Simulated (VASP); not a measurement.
# Electron bands of La₃In

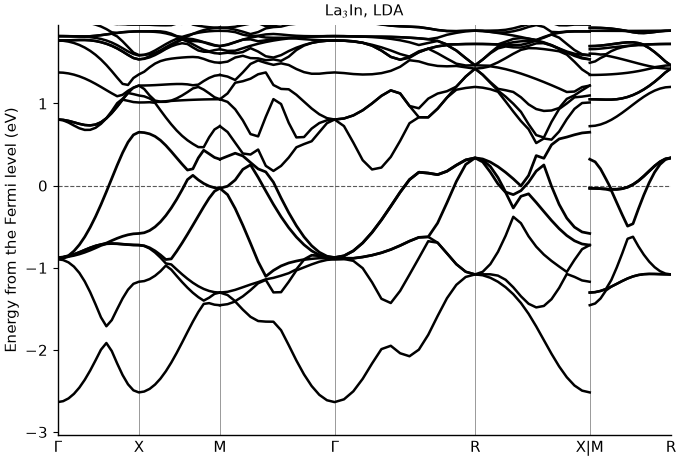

La₃In (space group Pm3̄m, No. 221); a = 5.017 Å. The bands below were taken from an LDA calculation by VASP (6 × 6 × 6 k-points). Zero is the Fermi level.

There is no gap: three bands pass through the Fermi level on the path. The lowest of them runs from −1.10 eV between M and Γ (about 40 % of the way from M) to 0.34 eV at R. Another, higher up, runs from −0.88 eV at Γ to 0.34 eV at R. The run leaves out spin–orbit coupling, which for In splits and shifts bands noticeably.

Run time: 70 s on 4 MPI ranks of Intel Xeon Platinum 8488C (Sapphire Rapids), shared host (VASP, SCF and bands, LDA, La3In, 4 atoms, k-mesh 6×6×6, cutoff 400 eV).
